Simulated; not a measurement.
# Which axis? Three views of Rb₂TeBr₆

Rb₂TeBr₆ (space group I4/m, No. 87), with a = 7.613 Å and c = 11.120 Å. This is the relaxed structure, by r²SCAN.

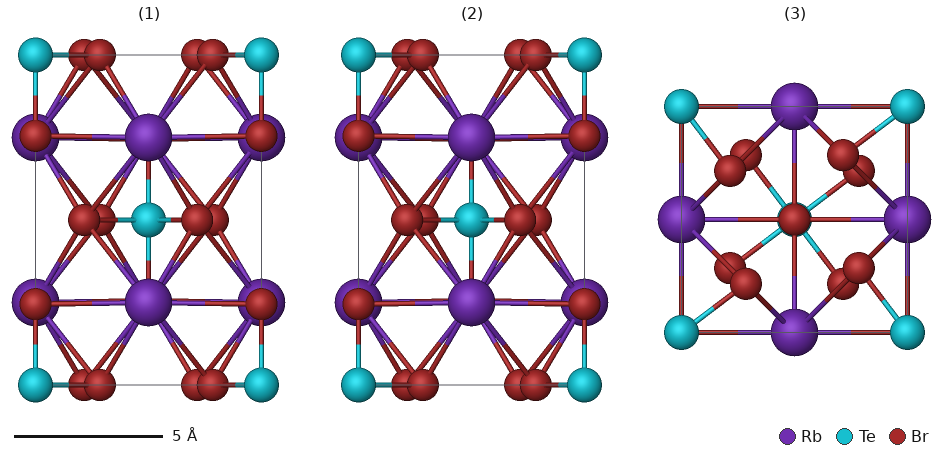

## Questions

1. Which panel looks down c?

## Answers

1. Panel (3). Down c the outline of a tetragonal cell is a square, 7.61 Å on a side. The other two show rectangles of 7.61 by 11.12 Å.

Atoms that lie behind one another merge in such a view: the 39 balls drawn show at 25 places down a, 25 places down b and 17 places down c.

The run says nothing on whether this crystal structure is the stable one.

Cost of the run (cell relaxation, r2SCAN, Rb2TeBr6, 9 atoms, k-mesh 5×5×5, cutoff 500 eV): 10 min of wall time on 1 thread of Arm Neoverse N1, shared host.
